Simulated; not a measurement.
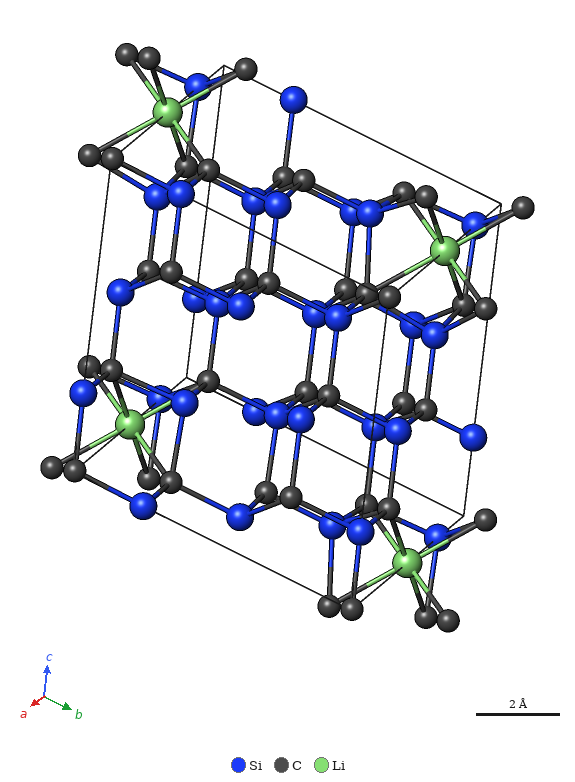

Fig. 1: The input geometry (ball-and-stick view of the cell of the calculation, seen slightly off an axis; bonded neighbours outside the cell are drawn too). An atom can appear more than once, as a periodic image.

LiSi16C16 (charge +1): geometry relaxation (part 1 of 2)

LiSi16C16 (defect cell, 33 atoms in the cell, total charge +1), computed with DFT PBE, scalar-relativistic, plane waves, PAW, no spin polarisation.

The structure derives from a Materials Project entry. It belongs to a series of runs on one base structure; here: Li interstitial, charge +1, atoms relaxed at the host's cell.

### Input
```yaml
crystal:
  lattice:
    - [4.3797259441, 4.3797259441, 4.3797259441]
    - [-4.3797259441, -4.3797259441, 4.3797259441]
    - [4.3797259441, -4.3797259441, -4.3797259441]
  atoms:
    - { symbol: Si, position: [0.2494398767, 0.247968801, 0.7494398767] }
    - { symbol: Si, position: [0.5, 0.0, 0.7300231772] }
    - { symbol: Si, position: [0.252031199, 0.5014710758, 0.5014710758] }
    - { symbol: Si, position: [0.5, 0.2505601233, 0.4985289242] }
    - { symbol: Si, position: [0.7505601233, 0.0, 0.4985289242] }
    - { symbol: Si, position: [0.747968801, 0.7494398767, 0.7494398767] }
    - { symbol: Si, position: [0.0014710758, 0.5014710758, 0.752031199] }
    - { symbol: Si, position: [0.2300231772, 0.0, 0.0] }
    - { symbol: Si, position: [0.2494398767, 0.7494398767, 0.247968801] }
    - { symbol: Si, position: [0.5, 0.4985289242, 0.2505601233] }
    - { symbol: Si, position: [0.7699768228, 0.2699768228, 0.2699768228] }
    - { symbol: Si, position: [-0.0014710758, 0.0, 0.2505601233] }
    - { symbol: Si, position: [0.0014710758, 0.752031199, 0.5014710758] }
    - { symbol: Si, position: [0.5, 0.7300231772, 0.0] }
    - { symbol: Si, position: [0.7505601233, 0.4985289242, 0.0] }
    - { symbol: Si, position: [-0.0014710758, 0.2505601233, 0.0] }
    - { symbol: C, position: [0.25, 0.25, 0.5] }
    - { symbol: C, position: [0.5, 0.0, 0.4908070285] }
    - { symbol: C, position: [0.25, 0.5, 0.25] }
    - { symbol: C, position: [0.5, 0.2483679111, 0.2483679111] }
    - { symbol: C, position: [0.7483679111, 0.0, 0.2483679111] }
    - { symbol: C, position: [0.75, 0.75, 0.5] }
    - { symbol: C, position: [0.0091929715, 0.5091929715, 0.5091929715] }
    - { symbol: C, position: [0.2516320889, 1.0, 0.7516320889] }
    - { symbol: C, position: [0.2516320889, 0.7516320889, 0.0] }
    - { symbol: C, position: [0.5, 0.4908070285, 0.0] }
    - { symbol: C, position: [0.7483679111, 0.2483679111, 0.0] }
    - { symbol: C, position: [-0.0091929715, 0.0, 0.0] }
    - { symbol: C, position: [0.0, 0.75, 0.25] }
    - { symbol: C, position: [0.5, 0.7516320889, 0.7516320889] }
    - { symbol: C, position: [0.75, 0.5, 0.75] }
    - { symbol: C, position: [0.0, 0.25, 0.75] }
    - { symbol: Li, position: [0.5, 0.0, 0.0] }
  host:
    lattice:
      - [0.0, 2.189862972, 2.189862972]
      - [2.189862972, 0.0, 2.189862972]
      - [2.189862972, 2.189862972, 0.0]
    atoms:
      - { symbol: Si, position: [0.25, 0.25, 0.25] }
      - { symbol: C, position: [0.0, 0.0, 0.0] }
total_charge: 1
basis:
  ecutwfc: 420
  xc_grid: 2
kpoints:
  mp_grid: { grid: [1, 1, 1], shift: [0.0, 0.0, 0.0] }
hamiltonian:
  xc: pbe
scf:
  occupations: { method: gaussian, width: 0.01 }
output:
  forces: true
  stress: false
  eigenvalues: true
  charged_corrections:
    defect_position: [0.5, 0.0, 0.0]
    epsilon: [[10.3878, 0.0, 0.0], [0.0, 10.3878, 0.0], [0.0, 0.0, 10.3878]]
relax:
  adjacent_minimum: "off"
  f_tol: 0.025
  max_steps: 45
```

Hardware: 4 threads of Intel Xeon (Granite Rapids), 32 GiB of memory available, shared host.

Launched with:
```bash
dft run input.yaml --threads 4 --pin off --max-ram 10240MiB --backend cpu --events-out ev --progress --plain --runs-dir out
```

### The program's output
```
Engine: dft, x86_64-unknown-linux-gnu
Pseudopotentials: kind: paw
Pseudopotential: Si, paw, valence charge 4, recommended cutoff 420 eV (normal), Si.paw
Pseudopotential: C, paw, valence charge 4, recommended cutoff 420 eV (normal), C.paw
Pseudopotential: Li, paw, valence charge 3, recommended cutoff 420 eV (normal), Li.paw
Functional definition: PBE
  parameter kappa = 0.804
  parameter beta = 0.06672455060314922
  exchange = pbe_x(kappa = kappa, mu = beta*pi^2/3)
  correlation = pbe_c(beta = beta)
Crystal: 33 atoms, lattice volume = 336.048 Å³
Basis set: ecut = 420 eV, 6603 PW (Γ), exchange–correlation on 108×108×108 points (8 copies of the dense FFT grid, shifted against one another)
Bands: 98, of which v1, the nominal top of the filled ones, is band 65 counted from 1 (64 counted from 0)
Symmetry: 24 space group operations
Space group: I-43m (ITA 217), of the structure as read, at distance tolerance 7.0e-5 Å
k-points: 1
Non-local potential: Si, projectors of the file, l = 0: 2, l = 1: 2, l = 2: 2
Non-local potential: C, projectors of the file, l = 0: 2, l = 1: 2, l = 2: 1
Non-local potential: Li, projectors of the file, l = 0: 3, l = 1: 2, l = 2: 1
PAW form: soft (Blöchl's): semilocal exchange-correlation on the pseudo side does not see the compensation charge
PAW one-centre angular grid: Si, 110 points (default); XC on 64 Gauss nodes
PAW one-centre angular grid: C, 110 points (default); XC on 64 Gauss nodes
PAW one-centre angular grid: Li, 110 points (default); XC on 64 Gauss nodes
Initial density: superposition of atomic densities (neutral atoms scaled as one to the charged cell's electrons: chi_scale 0, normalization atom), corrected by the library's trained network
Initial wavefunctions: pseudopotential atomic-orbital guess
Functional: x = pbe(κ = 0.804, μ = 0.2195149727645171), c = pbe(β = 0.06672455060314922)
SCF iter   1: F=—  HF=-14403.575002 eV  |F-HF|=—  |Δ(HF+E_count)|=         —  Δρ=8.68e-3  dr2=3.44e-1  ethr=1.77e-3  ⟨swp⟩=6.0  Hψ=417  notcnv=0  defer=15
preconditioner: auto → Resta (q_TF=auto, 2.329 Å⁻¹)  ε∞=4.7  [insulator: Δε(μ)=1.321 eV  Ē_g=11.962 eV  σ=0.010 eV  W_gap=1.00  n_scr=78 (ndim 8)  ℏωp=22.9 eV  f_vac=0.000  D(μ)=0.00/eV (n_scr^D=0)  ε∞_Penn≈4.7]
SCF iter   2: F=—  HF=-14403.484648 eV  |F-HF|=—  |Δ(HF+E_count)|=   9.04e-2  Δρ=3.10e-3  dr2=4.47e-2  ethr=2.65e-4  ⟨swp⟩=2.0  Hψ=148  notcnv=0  defer=27
SCF iter   3: F=—  HF=-14403.477604 eV  |F-HF|=—  |Δ(HF+E_count)|=   7.04e-3  Δρ=1.23e-3  dr2=5.99e-3  ethr=3.44e-5  ⟨swp⟩=2.0  Hψ=106  notcnv=0  defer=27
SCF iter   4: F=—  HF=-14403.478187 eV  |F-HF|=—  |Δ(HF+E_count)|=   5.83e-4  Δρ=1.97e-4  dr2=1.12e-4  ethr=4.61e-6  ⟨swp⟩=2.0  Hψ=122  notcnv=0  defer=27
SCF iter   5: F=—  HF=-14403.478271 eV  |F-HF|=—  |Δ(HF+E_count)|=   8.41e-5  Δρ=7.50e-5  dr2=1.91e-5  ethr=8.62e-8  ⟨swp⟩=2.0  Hψ=135  notcnv=0  defer=27
SCF iter   6: F=-14403.478272 eV  HF=-14403.478272 eV  |F-HF|=6.39e-8  |Δ(HF+E_count)|=   1.30e-6  Δρ=1.29e-5  dr2=4.63e-7  ethr=1.20e-8  ⟨swp⟩=16.0  Hψ=593  notcnv=0
SCF 1 converged in 6 iterations: F = -14403.478272 eV  dr2 = 4.63e-7
  greatest PAW one-centre occupation: 1.000 electrons in one spin orbital (limit 2), on the Li atom at site 32 (counted from 0), in its partial waves of l = 0
relax step   1: F+E_penalty+E_count = -14403.47827239 eV  Δ(F+E_penalty+E_count) = +0.000e0 eV  max|allowed force component| = 2.152e-1 eV/Å  Δτ_max = 0.0000 Å  (6 SCF iters, dr2 threshold 1.56e-5 eV, accepted)
Initial density: handed on by an earlier stage of this run
Initial wavefunctions: those handed on with the density
iter 1 solved again at ethr=3.17e-6 eV; its pass at ethr=3.10e-3 eV (dr2=4.11e-3 eV) is discarded
SCF iter   1: F=—  HF=-14403.501013 eV  |F-HF|=—  |Δ(HF+E_count)|=         —  Δρ=1.09e-3  dr2=3.58e-3  ethr=3.17e-6  ⟨swp⟩=2.0  Hψ=269  notcnv=0  defer=27
preconditioner: auto → Resta (q_TF=auto, 2.329 Å⁻¹)  ε∞=4.7  [insulator: Δε(μ)=1.244 eV  Ē_g=11.915 eV  σ=0.010 eV  W_gap=1.00  n_scr=78 (ndim 8)  ℏωp=22.9 eV  f_vac=0.000  D(μ)=0.00/eV (n_scr^D=0)  ε∞_Penn≈4.7]
SCF iter   2: F=—  HF=-14403.500276 eV  |F-HF|=—  |Δ(HF+E_count)|=   7.37e-4  Δρ=4.02e-4  dr2=5.48e-4  ethr=2.75e-6  ⟨swp⟩=2.0  Hψ=134  notcnv=0  defer=27
SCF iter   3: F=—  HF=-14403.500159 eV  |F-HF|=—  |Δ(HF+E_count)|=   1.17e-4  Δρ=1.58e-4  dr2=9.43e-5  ethr=4.21e-7  ⟨swp⟩=2.0  Hψ=134  notcnv=0  defer=27
SCF iter   4: F=-14403.500152 eV  HF=-14403.500151 eV  |F-HF|=5.06e-7  |Δ(HF+E_count)|=   7.94e-6  Δρ=1.64e-5  dr2=6.32e-7  ethr=2.23e-9  ⟨swp⟩=12.0  Hψ=583  notcnv=0
SCF 2 converged in 4 iterations: F = -14403.500152 eV  dr2 = 6.32e-7
  greatest PAW one-centre occupation: 1.001 electrons in one spin orbital (limit 2), on the Li atom at site 32 (counted from 0), in its partial waves of l = 0
relax step   2: F+E_penalty+E_count = -14403.50015182 eV  Δ(F+E_penalty+E_count) = -2.188e-2 eV  max|allowed force component| = 5.553e-2 eV/Å  Δτ_max = 0.0068 Å  (4 SCF iters, dr2 threshold 2.90e-6 eV, accepted)
SCF iter   1: F=—  HF=-14403.501901 eV  |F-HF|=—  |Δ(HF+E_count)|=         —  Δρ=4.20e-4  dr2=6.12e-4  ethr=3.74e-6  ⟨swp⟩=3.0  Hψ=193  notcnv=0  defer=27
preconditioner: auto → Resta (q_TF=auto, 2.329 Å⁻¹)  ε∞=4.7  [insulator: Δε(μ)=1.260 eV  Ē_g=11.916 eV  σ=0.010 eV  W_gap=1.00  n_scr=78 (ndim 8)  ℏωp=22.9 eV  f_vac=0.000  D(μ)=0.00/eV (n_scr^D=0)  ε∞_Penn≈4.7]
SCF iter   2: F=—  HF=-14403.501747 eV  |F-HF|=—  |Δ(HF+E_count)|=   1.54e-4  Δρ=1.66e-4  dr2=1.04e-4  ethr=4.71e-7  ⟨swp⟩=2.0  Hψ=141  notcnv=0  defer=27
SCF iter   3: F=—  HF=-14403.501741 eV  |F-HF|=—  |Δ(HF+E_count)|=   5.92e-6  Δρ=5.52e-5  dr2=1.02e-5  ethr=7.97e-8  ⟨swp⟩=2.0  Hψ=122  notcnv=0  defer=27
SCF iter   4: F=—  HF=-14403.501756 eV  |F-HF|=—  |Δ(HF+E_count)|=   1.44e-5  Δρ=1.11e-5  dr2=4.61e-7  ethr=7.88e-9  ⟨swp⟩=3.0  Hψ=153  notcnv=0  defer=27
SCF iter   5: F=-14403.501756 eV  HF=-14403.501756 eV  |F-HF|=3.16e-9  |Δ(HF+E_count)|=   1.35e-7  Δρ=1.72e-6  dr2=8.45e-9  ethr=7.69e-11  ⟨swp⟩=12.0  Hψ=491  notcnv=0
SCF 3 converged in 5 iterations: F = -14403.501756 eV  dr2 = 8.45e-9
relax step   3: F+E_penalty+E_count = -14403.50175576 eV  Δ(F+E_penalty+E_count) = -1.604e-3 eV  max|allowed force component| = 5.984e-3 eV/Å  Δτ_max = 0.0022 Å  (5 SCF iters, accepted)
```

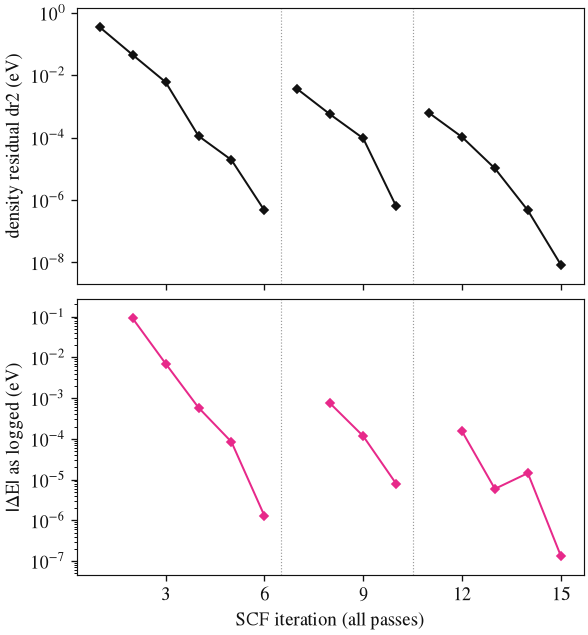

Fig. 2: Convergence of the self-consistent field: density residual dr2 and size of the energy change against the SCF iteration. The dotted lines part the SCF passes of the relaxation: geometry steps, rejected trials and re-solves on a re-selected basis. The passes take 6, 4 and 5 iterations.

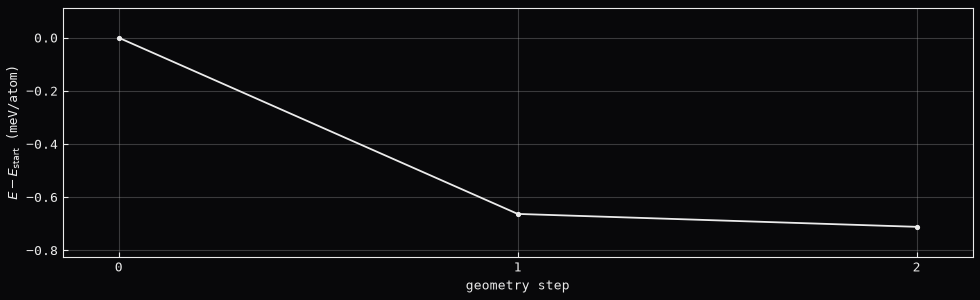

Fig. 3: Progress of the relaxation, step by step (the first geometry is step 0 here and step 1 in the log). The largest moves, 0.009 Å, are those of 12 atoms (Si1, Si3, Si4, Si5 and others). Largest moves by element: Si 0.009 Å, C 0.002 Å. Li stays in place. The cell doesn't change. Among the contacts that change: Si10–C26 1.882 → 1.891 Å, Si11–C23 1.815 → 1.819 Å. Over 2 geometry steps the energy falls by 0.7 meV per atom. The largest force component goes from 0.22 to 0.006 eV/Å. (Atoms are counted from 1 in the order of the input.)

```
SCF converged after 5 iterations
Free energy (F): -14403.501756 eV
Harris-Foulkes:  -14403.501756 eV  (|F-HF|=3.16e-9)
Internal energy: -14403.501756 eV  (E = F + TS)
E sigma→0 (E₀):  -14403.501756 eV
Fermi energy:    10.167111 eV
--- Per-component energies (eV) ---
  E_band       = 398.394707
  E_kinetic    = 2190.912392
  E_local      = -1781.729177  (includes V_loc(G=0)·N_el)
  E_nonlocal   = 789.438002
  E_hartree    = 555.956293
  E_xc         = -1689.002533
  E_vxc        = -1751.220731  (∫ρ·V_xc dr)
  E_paw        = -9814.949376  (= ΣΔE_a)
  E_vpaw       = -160.918287  (= ΣTr[D̂ρ^β])
  E_aug_tail   = 0.000225  (compensation charges beyond the density's cutoff)
  E_ewald      = -4654.127580
  E_smearing   = -0.000000  (= −TS)
  E_closure    = -0.000000  (closes the sum)
  E_deformation_potential = 18.292827  (in the stress; not in F)
  Σ components = -14403.501756   (vs F -14403.501756, Δ=0.00e0)
--- Forces (eV/Å), atoms counted from 1 ---
  atom   1  Si    -0.00294453    -0.00004554     0.00004554
  atom   2  Si    -0.00510219     0.00510219     0.00510219
  atom   3  Si    -0.00004554     0.00294453    -0.00004554
  atom   4  Si     0.00004554    -0.00294453    -0.00004554
  atom   5  Si     0.00294453    -0.00004554    -0.00004554
  atom   6  Si     0.00004554     0.00294453     0.00004554
  atom   7  Si    -0.00004554     0.00004554    -0.00294453
  atom   8  Si    -0.00510219    -0.00510219    -0.00510219
  atom   9  Si     0.00004554    -0.00004554    -0.00294453
  atom  10  Si    -0.00004554    -0.00294453     0.00004554
  atom  11  Si     0.00510219    -0.00510219     0.00510219
  atom  12  Si     0.00294453     0.00004554     0.00004554
  atom  13  Si    -0.00294453     0.00004554    -0.00004554
  atom  14  Si     0.00510219     0.00510219    -0.00510219
  atom  15  Si    -0.00004554    -0.00004554     0.00294453
  atom  16  Si     0.00004554     0.00004554     0.00294453
  atom  17  C      0.00000000    -0.00000000    -0.00000000
  atom  18  C      0.00405625    -0.00405625    -0.00405625
  atom  19  C      0.00000000    -0.00000000     0.00000000
  atom  20  C     -0.00000000     0.00598406     0.00000000
  atom  21  C     -0.00598406     0.00000000    -0.00000000
  atom  22  C      0.00000000     0.00000000     0.00000000
  atom  23  C     -0.00405625     0.00405625    -0.00405625
  atom  24  C      0.00598406     0.00000000    -0.00000000
  atom  25  C     -0.00000000    -0.00000000     0.00598406
  atom  26  C     -0.00405625    -0.00405625     0.00405625
  atom  27  C     -0.00000000    -0.00000000    -0.00598406
  atom  28  C      0.00405625     0.00405625     0.00405625
  atom  29  C      0.00000000    -0.00000000    -0.00000000
  atom  30  C     -0.00000000    -0.00598406     0.00000000
  atom  31  C     -0.00000000    -0.00000000    -0.00000000
  atom  32  C      0.00000000     0.00000000     0.00000000
  atom  33  Li    -0.00000000     0.00000000    -0.00000000
  max |Σ_I F_I| component: 2.60e-18 eV/Å
```
